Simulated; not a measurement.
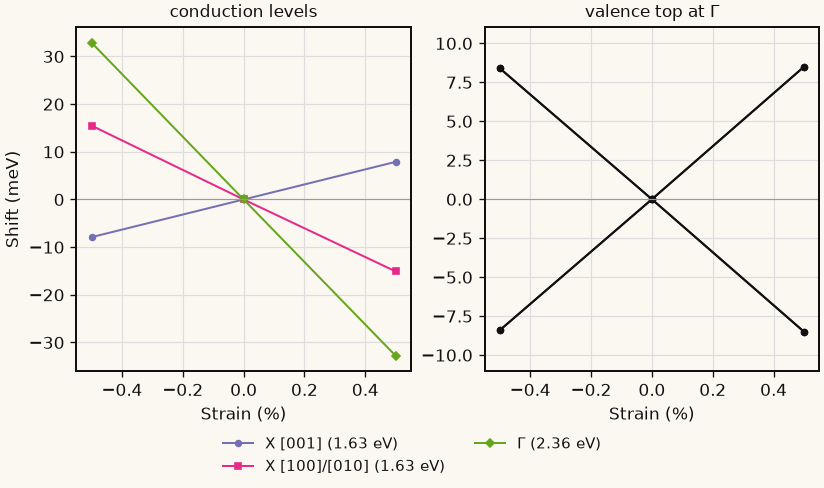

Shifts of the lowest conduction level at the points named, against the centre of the valence top at Γ (unstrained energies in the legend), and the splitting of that top about its centre. Directions are on the cubic axes.

System: rocksalt MgSe, space group Fm-3m, 2 atoms in the primitive cell, in a cell relaxed beforehand; cubic a = 5.451 Å. Here the cell is stretched along z by ±0.5 %, with x and y held, and the atoms are carried along without relaxing. Method: PBEsol, built-in PAW set, spin-orbit coupling, no magnetisation, 8×8×8 k mesh, 420 eV cutoff, fixed occupations.

How fast does each conduction level move?

Answer. For each 1 % of strain: +16 meV at X [001], −31 meV at X [100]/[010] and −66 meV at Γ.

What shear deformation potential follows for the X valleys?

Answer. For the X valleys E[001] − E[100] = Ξu (εzz − εxx), and the splitting is +46 meV for 1 %, so Ξu = 4.6 eV.

How does the valence top split?

Answer. The fourfold valence top splits at 34 meV for each 1 % of strain, into two pairs, which gives |b| = 1.69 eV from a splitting of 2|b| (εzz − εxx).

The PAW data sets were made with another functional. LDA, GGA and most meta-GGA functionals understate gaps.

Timing: 3 timed runs behind this (inputs of 2 atoms) took 11 to 18 s of wall time each, on one thread of Arm Neoverse V2. Launch command: `dft run input.yaml --threads 1 --pin off --max-ram 3072MiB --backend cpu --events-out ev --progress --plain --runs-dir out`. The hosts were shared, and the program was a development build.
